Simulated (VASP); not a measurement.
# Magnetic order in a calculation of HoB₂C₂

HoB₂C₂ (space group P4/mbm, No. 127). Collinear spins, PBEsol+U in VASP. Red arrows stand for moments up, blue ones for moments down; the arrows' direction in space is only a way to draw them. Other atoms are drawn small. Thin lines mark a cell that repeats in the calculation.

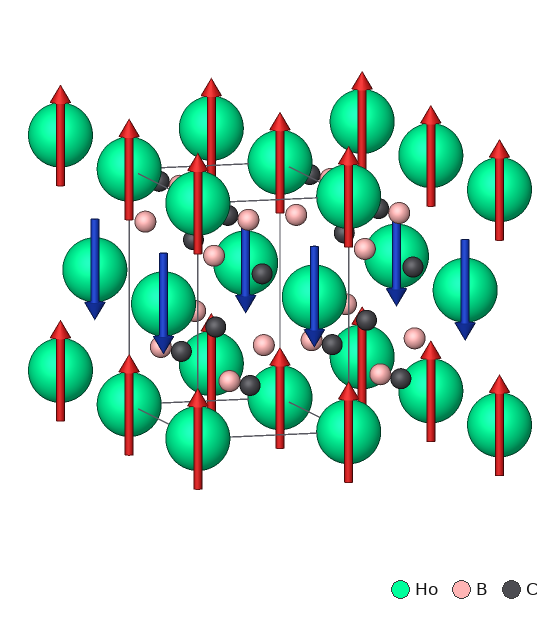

The Ho atoms carry 3.40 μB each, as VASP attributes them to the atoms. Counted once each, as many moments point up as down, so the order is antiferromagnetic; the picture shows some atoms more than once. Seen from any one Ho atom, both Ho at 3.54 Å are parallel; all four Ho at 3.78 Å are antiparallel; all eight Ho at 5.17 Å are antiparallel. One run doesn't tell whether another order has a lower energy.

Cost of the run (VASP, SCF, PBEsol+U, spin-polarised, HoB2C2, 10 atoms, k-mesh 8×8×12, cutoff 480 eV): 13 min of wall time on 4 MPI ranks of AMD EPYC 7R43 (Zen 3), shared host.
